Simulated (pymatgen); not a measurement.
# Diffraction lines of Tm

Tm, hexagonal, space group P6₃/mmc (No. 194); a = 3.538 Å and c = 5.555 Å. This is a computed pattern, not a measured one: kinematic neutron intensities for neutrons of 2.41 Å from 10° to 150°, with a B factor of 0.6 Å², nuclear scattering alone. Lines under 2 % of the strongest are left out. Each line is drawn as a peak 0.56° wide.

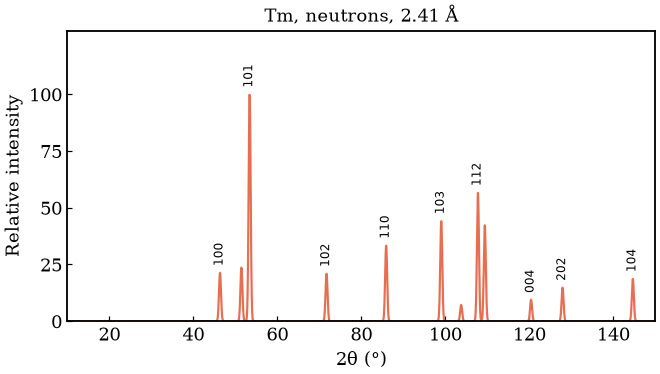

The strongest line is (101) at 2θ = 53.38°, which by Bragg's law belongs to a spacing of 2.683 Å. The next strongest, (112) at 107.74°, reaches 57 % of it. (101) gathers 12 equivalent planes, which helps it to its height in a powder. Towards low angles the pattern ends with (100) at 46.32°, from planes 3.064 Å apart. The lines (002) and (004) are orders of reflection by the same planes, stacked along the long c axis.

The nine strongest lines:

| 2θ (°) | d (Å) | hkl | planes | relative intensity |
| --- | --- | --- | --- | --- |
| 46.32 | 3.064 | 100 | 6 | 21 |
| 51.43 | 2.777 | 002 | 2 | 24 |
| 53.38 | 2.683 | 101 | 12 | 100 |
| 71.69 | 2.058 | 102 | 12 | 21 |
| 85.89 | 1.769 | 110 | 6 | 33 |
| 99.01 | 1.585 | 103 | 12 | 44 |
| 107.74 | 1.492 | 112 | 12 | 57 |
| 109.38 | 1.477 | 201 | 12 | 42 |
| 144.63 | 1.265 | 104 | 12 | 19 |

Run time: 1.5 s on 1 thread of Arm Neoverse V1, shared host (pymatgen, neutron powder pattern, Tm).
